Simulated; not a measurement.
# Magnetic order in a calculation of YCo₂

YCo₂, cubic, space group Fd3̄m (No. 227). Collinear spins, LDA. Arrows show the moments; their direction in space is only a way to draw them. Other atoms are drawn small. Thin lines mark a cell that repeats in the calculation.

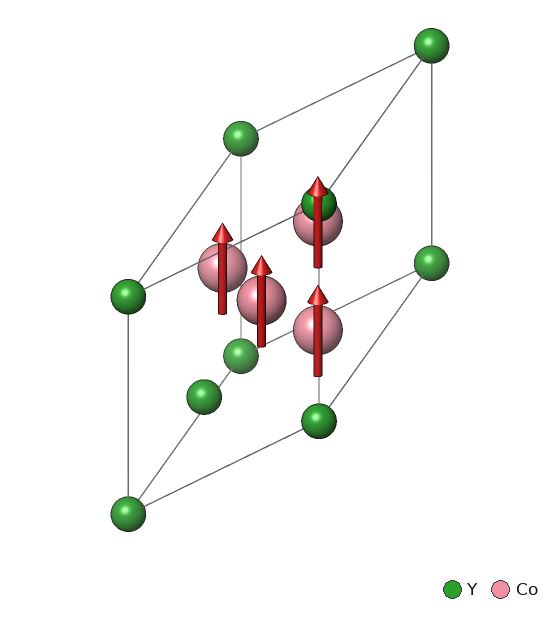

The Co atoms carry 1.07 μB each, as the program attributes them to the atoms. Weaker moments, up to 0.15 μB on Y, have no arrow. All Co moments point the same way: the order is ferromagnetic. Whether this order is the lowest in energy takes runs of other orders to tell.

Measured cost: 9.1 s on 4 threads of Arm Neoverse V1, shared host (SCF, LDA, spin-polarised, YCo2, 6 atoms, k-mesh 8×8×8, cutoff 420 eV).
